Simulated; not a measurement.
# GeF₂: crystal structure

GeF₂, orthorhombic, space group P2₁2₁2₁ (No. 19), with a = 4.859 Å, b = 5.038 Å and c = 7.997 Å. This is the relaxed structure, by PBEsol.

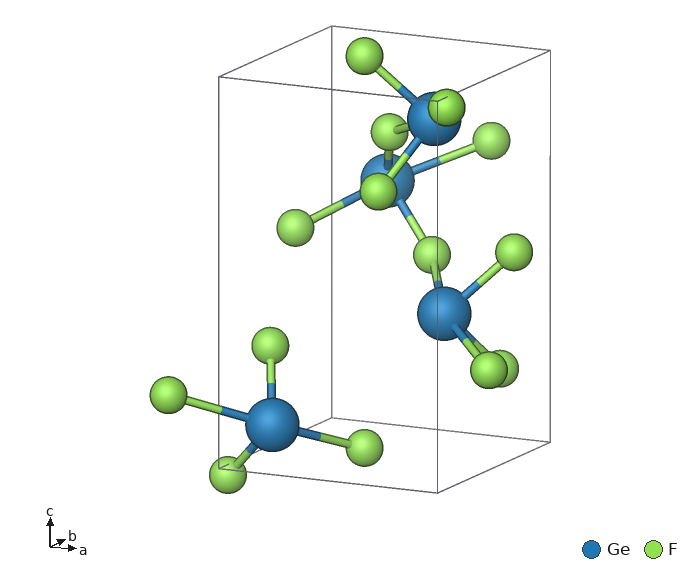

The frame is the conventional cell. Atoms beyond the cell are drawn where they complete the neighbours of those inside.

Each Ge has four F neighbours, two at 1.88 Å and two at 2.23–2.24 Å. Each F is bound to two Ge. The bonds link all atoms into one three-dimensional net.

The conventional cell holds 4 formula units in 195.8 Å³, which makes a density of 3.75 g/cm³. The run says nothing on whether this crystal structure is the stable one.

Run time: 2.6 min on 4 threads of Intel Xeon Platinum 8488C (Sapphire Rapids), shared host (cell relaxation, PBEsol, GeF2, 12 atoms, k-mesh 6×6×4, cutoff 420 eV).
